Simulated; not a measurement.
**Single-point calculation of K2NaScF6**

K2NaScF6 (10 atoms in the cell), computed with DFT r2SCAN, scalar-relativistic, plane waves, PAW, no spin polarisation.

The structure derives from an entry of the Crystallography Open Database.

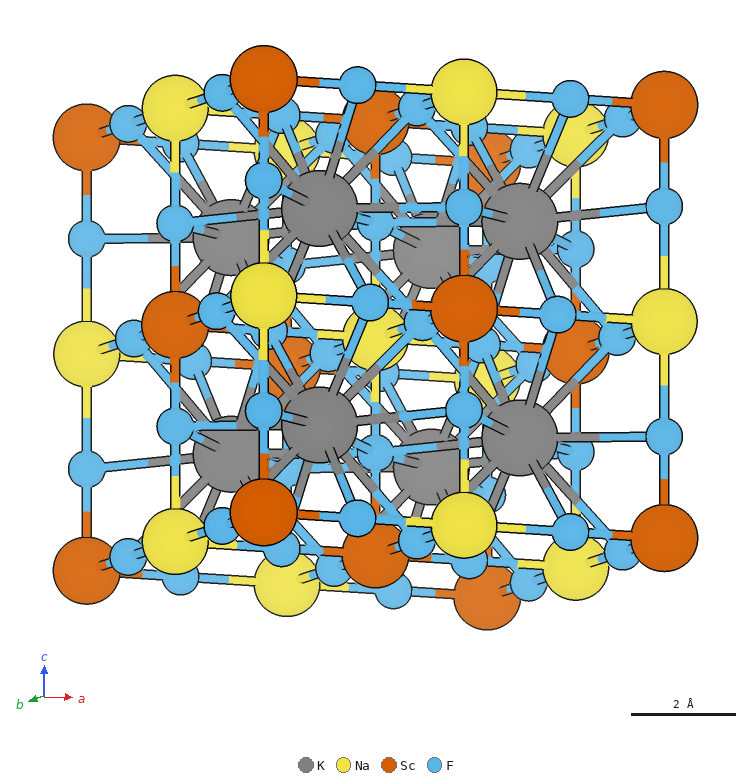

Fig. 1: The structure as given in the input (ball-and-stick view of the cell 4 times as large as that of the calculation, set on its symmetry axes, seen at an oblique angle). An atom can appear more than once, as a periodic image.

The input
```yaml
crystal:
  lattice:
    - [0.0, 4.23585, 4.23585]
    - [4.23585, 0.0, 4.23585]
    - [4.23585, 4.23585, 0.0]
  atoms:
    - { symbol: K, position: [0.25, 0.25, 0.25] }
    - { symbol: K, position: [0.75, 0.75, 0.75] }
    - { symbol: Na, position: [0.5, 0.5, 0.5] }
    - { symbol: Sc, position: [0.0, 0.0, 0.0] }
    - { symbol: F, position: [0.7658, 0.2342, 0.2342] }
    - { symbol: F, position: [0.2342, 0.7658, 0.2342] }
    - { symbol: F, position: [0.2342, 0.7658, 0.7658] }
    - { symbol: F, position: [0.7658, 0.2342, 0.7658] }
    - { symbol: F, position: [0.2342, 0.2342, 0.7658] }
    - { symbol: F, position: [0.7658, 0.7658, 0.2342] }
basis:
  ecutwfc: 500
  fft_grid_basis: typed
kpoints:
  mp_grid: { grid: [6, 6, 6] }
hamiltonian:
  xc: r2scan
  pseudopotentials: { kind: paw }
scf:
  occupations: { method: gaussian, width: 0.05 }
output:
  forces: true
  stress: true
  eigenvalues: true
  bader: true
  write_density: true
  volumetric_format: npy
  elf: true
```

Launch command:
```bash
dft run input.yaml --threads 2 --pin off --max-ram 4096MiB --backend cpu --events-out ev --progress --plain --runs-dir out
```

What the program printed
```
Engine: dft, aarch64-unknown-linux-gnu
Pseudopotentials: kind: paw
Pseudopotential: K, paw, valence charge 9, recommended cutoff 500 eV (meta_gga), K.paw
Pseudopotential: Na, paw, valence charge 9, recommended cutoff 500 eV (meta_gga), Na.paw
Pseudopotential: Sc, paw, valence charge 11, recommended cutoff 500 eV (meta_gga), Sc.paw
Pseudopotential: F, paw, valence charge 7, recommended cutoff 500 eV (meta_gga), F.paw
Functional definition: r2SCAN
  parameter k0 = 0.174
  parameter k1 = 0.065
  parameter a1 = 4.9479
  exchange = r2scan_x(k0 = k0, k1 = k1, a1 = a1)
  correlation = r2scan_c
Crystal: 10 atoms, lattice volume = 152.003 Å³
Basis set: ecut = 500 eV, 3839 PW (Γ), exchange–correlation on 180×180×180 points (64 copies of the dense FFT grid, shifted against one another)
Bands: 50, of which v1, the nominal top of the filled ones, is band 40 counted from 1 (39 counted from 0)
Symmetry: 48 space group operations
Space group: Fm-3m (ITA 225), of the structure as read, at distance tolerance 5.3e-5 Å
k-points: 16 of 216
Non-local potential: K, projectors of the file, l = 0: 3, l = 1: 2, l = 2: 2
Non-local potential: Na, projectors of the file, l = 0: 3, l = 1: 2, l = 2: 1
Non-local potential: Sc, projectors of the file, l = 0: 3, l = 1: 2, l = 2: 3, l = 3: 1
Non-local potential: F, projectors of the file, l = 0: 2, l = 1: 2, l = 2: 1
PAW form: soft (Blöchl's): semilocal exchange-correlation on the pseudo side does not see the compensation charge
PAW frozen core: K, regenerated for the run's functional (the file was generated under x = pbe(κ = 0.804, μ = 0.2195149727645171), c = pbe(β = 0.06672455060314922))
PAW frozen core: Na, regenerated for the run's functional (the file was generated under x = pbe(κ = 0.804, μ = 0.2195149727645171), c = pbe(β = 0.06672455060314922))
PAW frozen core: Sc, regenerated for the run's functional (the file was generated under x = pbe(κ = 0.804, μ = 0.2195149727645171), c = pbe(β = 0.06672455060314922))
PAW frozen core: F, regenerated for the run's functional (the file was generated under x = pbe(κ = 0.804, μ = 0.2195149727645171), c = pbe(β = 0.06672455060314922))
PAW one-centre angular grid: K, 302 points (default); XC on 160 Gauss nodes
PAW one-centre angular grid: Na, 302 points (default); XC on 339 of its mesh's 2595 points in the sphere
PAW one-centre angular grid: Sc, 590 points (default); XC on 160 Gauss nodes
PAW one-centre angular grid: F, 302 points (default); XC on 160 Gauss nodes
Initial density: superposition of atomic densities (neutral atoms: chi_scale 0, normalization atom), corrected by the library's trained network
Initial wavefunctions: pseudopotential atomic-orbital guess
Functional: x = r2scan, c = r2scan; τ floored in thin density (d = 2e-4 eV/Å³)
SCF iter   1: F=—  HF=-11590.891253 eV  |F-HF|=—  |Δ(HF+E_count)|=         —  Δρ=1.02e-2  dr2=1.58e-1  dr2_τ=2.16e-1  ethr=1.77e-3  ⟨swp⟩=7.1  Hψ=3092  notcnv=0  defer=4
preconditioner: auto → Resta (q_TF=auto, 2.451 Å⁻¹)  ε∞=2.6  [insulator: Δε(μ)=8.108 eV  Ē_g=20.481 eV  σ=0.050 eV  W_gap=1.00  n_scr=26 (ndim 8)  ℏωp=26.3 eV  f_vac=0.101  D(μ)=0.00/eV (n_scr^D=0)  ε∞_Penn≈2.6]
SCF iter   2: F=—  HF=-11591.049396 eV  |F-HF|=—  |Δ(HF+E_count)|=   1.58e-1  Δρ=4.21e-3  dr2=9.31e-3  dr2_τ=3.79e-3  ethr=1.97e-4  ⟨swp⟩=3.0  Hψ=1651  notcnv=0  defer=81
SCF iter   3: F=—  HF=-11591.048690 eV  |F-HF|=—  |Δ(HF+E_count)|=   7.06e-4  Δρ=1.60e-3  dr2=2.19e-3  dr2_τ=3.44e-4  ethr=1.16e-5  ⟨swp⟩=3.0  Hψ=1429  notcnv=0  defer=81
SCF iter   4: F=—  HF=-11591.048251 eV  |F-HF|=—  |Δ(HF+E_count)|=   4.39e-4  Δρ=3.74e-4  dr2=1.07e-4  dr2_τ=2.03e-5  ethr=2.73e-6  ⟨swp⟩=2.4  Hψ=1170  notcnv=0  defer=81
SCF iter   5: F=—  HF=-11591.048259 eV  |F-HF|=—  |Δ(HF+E_count)|=   7.52e-6  Δρ=5.83e-5  dr2=5.27e-6  dr2_τ=7.89e-7  ethr=1.34e-7  ⟨swp⟩=2.9  Hψ=1430  notcnv=0  defer=81
SCF iter   6: F=—  HF=-11591.048386 eV  |F-HF|=—  |Δ(HF+E_count)|=   1.28e-4  Δρ=1.75e-5  dr2=3.79e-7  dr2_τ=6.67e-8  ethr=6.59e-9  ⟨swp⟩=2.0  Hψ=1317  notcnv=0  defer=81
SCF iter   7: F=-11591.048387 eV  HF=-11591.048387 eV  |F-HF|=1.20e-8  |Δ(HF+E_count)|=   2.36e-7  Δρ=4.04e-6  dr2=2.14e-8  dr2_τ=3.06e-9  ethr=1.25e-10  ⟨swp⟩=10.1  Hψ=3834  notcnv=0
SCF 1 converged in 7 iterations: F = -11591.048387 eV  dr2 = 2.14e-8
  greatest PAW one-centre occupation: 1.000 electrons in one spin orbital (limit 2), on the Na atom at site 2 (counted from 0), in its partial waves of l = 0
```

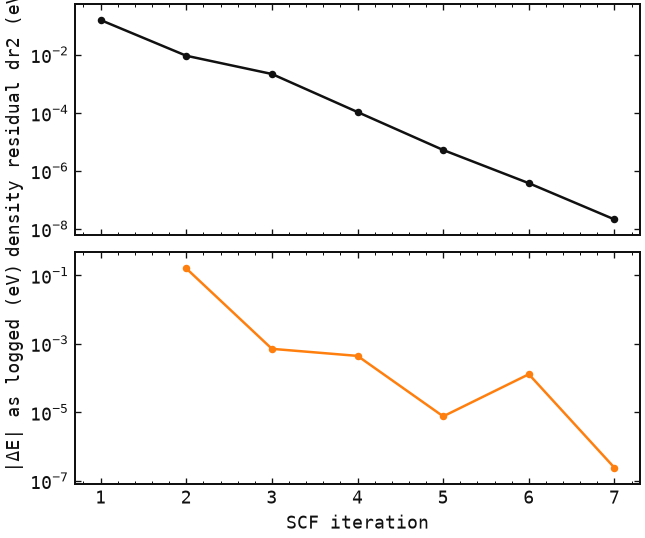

Fig. 2: Convergence of the self-consistent field: density residual dr2 and size of the energy change against the SCF iteration. The residual falls at every step.

```
SCF converged after 7 iterations
Free energy (F): -11591.048387 eV
Harris-Foulkes:  -11591.048387 eV  (|F-HF|=1.20e-8)
Internal energy: -11591.048387 eV  (E = F + TS)
E sigma→0 (E₀):  -11591.048387 eV
Fermi energy:    4.924714 eV
--- Per-component energies (eV) ---
  E_band       = -877.672445
  E_kinetic    = 2146.854212
  E_local      = -7001.403091  (includes V_loc(G=0)·N_el)
  E_nonlocal   = 653.817998
  E_hartree    = 2574.208342
  E_xc         = -886.870742
  E_vxc        = -1277.417640  (∫ρ·V_xc dr)
  E_paw        = -4023.724288  (= ΣΔE_a)
  E_vpaw       = -637.517070  (= ΣTr[D̂ρ^β])
  E_aug_tail   = 0.006304  (compensation charges beyond the density's cutoff)
  E_vtau       = 89.566382  (kinetic-family band-sum trace: ∫τ·v_τ [+ j·A + Jᵃ·Aᵃ] dr)
  E_ewald      = -5053.091643
  E_core_change = -0.845478  (= ΣΔE_core)
  E_smearing   = -0.000000  (= −TS)
  E_closure    = -0.000000  (closes the sum)
  Σ components = -11591.048387   (vs F -11591.048387, Δ=0.00e0)
--- Forces (eV/Å), atoms counted from 1 ---
  atom   1  K      0.00000000     0.00000000     0.00000000
  atom   2  K      0.00000000     0.00000000    -0.00000000
  atom   3  Na     0.00000000    -0.00000000    -0.00000000
  atom   4  Sc     0.00000000    -0.00000000    -0.00000000
  atom   5  F      0.51987075    -0.00000000    -0.00000000
  atom   6  F      0.00000000     0.51987075     0.00000000
  atom   7  F     -0.51987075    -0.00000000    -0.00000000
  atom   8  F     -0.00000000    -0.51987075     0.00000000
  atom   9  F      0.00000000     0.00000000     0.51987075
  atom  10  F      0.00000000    -0.00000000    -0.51987075
  max |Σ_I F_I| component: 3.33e-16 eV/Å
--- Stress (GPa, compression-positive) ---
        0.790125       0.000000       0.000000
        0.000000       0.790125      -0.000000
       -0.000000       0.000000       0.790125
  P = ⅓ Tr σ = 0.7901 GPa (7.901 kbar)
--- Band table (eV; the first three rows and the last of 16) ---
  k-point 0: bands = ["-47.4647", "-45.9758", "-25.9718", "-25.9495", "-24.0747", "-24.0747", "-24.0747", "-19.7434", "-19.5066", "-19.5066", "-19.0774", "-19.0774", "-19.0774", "-17.7756", "-17.7756", "-17.7756", "-8.7670", "-8.7670", "-8.7670", "-8.6690", "-8.6690", "-8.6690", "-1.2243", "-0.6910", "-0.6910", "-0.6910", "-0.6457", "-0.6457", "-0.3074", "-0.3074", "-0.3074", "0.4771", "0.4771", "0.4771", "0.7623", "0.7623", "0.7623", "1.0028", "1.0028", "1.0028", "8.8463", "9.1787", "9.1787", "9.1787", "11.3520", "11.3520", "12.1421", "12.1421", "12.2616", "12.2616"]
  k-point 1: bands = ["-47.4647", "-45.9758", "-25.9702", "-25.9507", "-24.0749", "-24.0743", "-24.0743", "-19.7477", "-19.5383", "-19.5383", "-19.0667", "-19.0368", "-19.0368", "-17.7874", "-17.7851", "-17.7851", "-8.7566", "-8.7566", "-8.7454", "-8.6716", "-8.6716", "-8.6617", "-1.1497", "-0.7051", "-0.7051", "-0.7042", "-0.6502", "-0.6502", "-0.3583", "-0.2218", "-0.2218", "0.4198", "0.4198", "0.5036", "0.6183", "0.7395", "0.7395", "0.9545", "0.9545", "0.9737", "9.1419", "9.2000", "9.2000", "9.2015", "11.4398", "11.4398", "12.1186", "12.1186", "12.2654", "12.5082"]
  k-point 2: bands = ["-47.4647", "-45.9758", "-25.9658", "-25.9542", "-24.0753", "-24.0735", "-24.0735", "-19.7563", "-19.5904", "-19.5904", "-19.0449", "-18.9663", "-18.9663", "-17.8116", "-17.8049", "-17.8049", "-8.7309", "-8.7309", "-8.6978", "-8.6816", "-8.6816", "-8.6508", "-1.0022", "-0.7785", "-0.7785", "-0.6689", "-0.5586", "-0.5586", "-0.4638", "-0.0895", "-0.0895", "0.2814", "0.2958", "0.2958", "0.5698", "0.7019", "0.7019", "0.8444", "0.8444", "0.9022", "9.2312", "9.2399", "9.2399", "9.9403", "11.5704", "11.5704", "11.8936", "12.3472", "12.3472", "12.9017"]
  k-point 15: bands = ["-47.4647", "-45.9758", "-25.9618", "-25.9573", "-24.0750", "-24.0749", "-24.0736", "-19.7098", "-19.5756", "-19.5454", "-19.0821", "-19.0796", "-18.9935", "-17.8071", "-17.7756", "-17.7754", "-8.7161", "-8.7057", "-8.6979", "-8.6686", "-8.6447", "-8.6335", "-1.1408", "-0.8317", "-0.7615", "-0.6538", "-0.5706", "-0.3587", "-0.1499", "-0.1373", "-0.0791", "0.2353", "0.2574", "0.3374", "0.3931", "0.5650", "0.5704", "0.5762", "0.7279", "0.9181", "9.2554", "9.3017", "9.3264", "10.9693", "11.3643", "11.7855", "12.1024", "12.3747", "12.5946", "12.8865"]
--- Bader charges: 10 sites ---
  site symbol  charge [e]  shift [e]
     0      K      0.9077     0.0000
     1      K      0.9077     0.0000
     2     Na      0.9018     0.0006
     3     Sc      2.2123     0.0022
     4      F     -0.8216     0.0003
     5      F     -0.8216     0.0003
     6      F     -0.8216     0.0003
     7      F     -0.8216     0.0003
     8      F     -0.8216     0.0003
     9      F     -0.8216     0.0003
  estimated error of the sums over rays = 4.1e-4 e
```

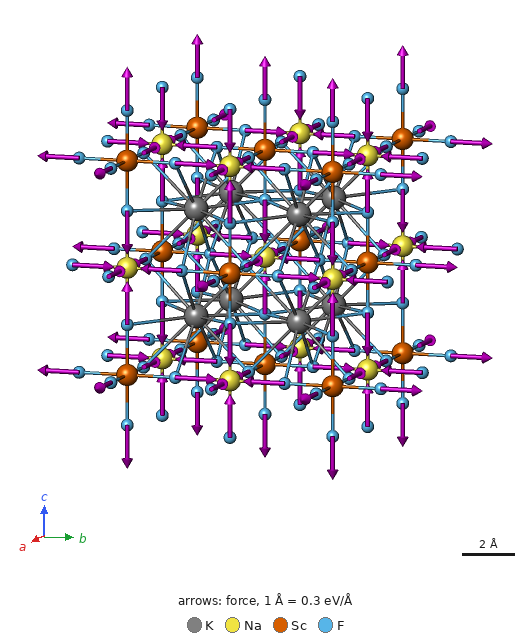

Fig. 3: Forces on the atoms as pink arrows (ball-and-stick view of the cell 4 times as large as that of the calculation, set on its symmetry axes, seen slightly off an axis; bonded neighbours outside the cell are drawn too). The largest act on all 6 F atoms (0.52 eV/Å). Atoms are counted from 1 in the order of the input and aren't labelled in the picture. The geometry is not a stationary point of this energy.

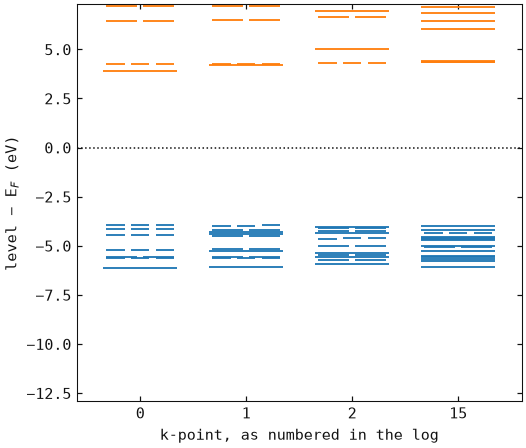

Fig. 4: Kohn–Sham levels near the Fermi level (dotted) at the few k-points that the log prints; levels within 0.02 eV of each other stand side by side. Among these points the highest filled and lowest empty levels are 7.84 eV apart, which is the gap on the mesh.

Summary

```csv
quantity,value
outcome,converged
space group (tolerance 0.01 Å),Fm-3m (225)
electrons treated,80
free energy,−11591.0484 eV
Fermi energy,4.925 eV
gap on the k-point mesh,7.84 eV
pressure,0.79 GPa
largest force (length of the vector),0.520 eV/Å
hardware,"2 threads of Arm Neoverse N1, 98 GiB of memory available, shared host"
wall time,57 s (CPU time 1.8 min)
peak memory,0.87 GiB
```
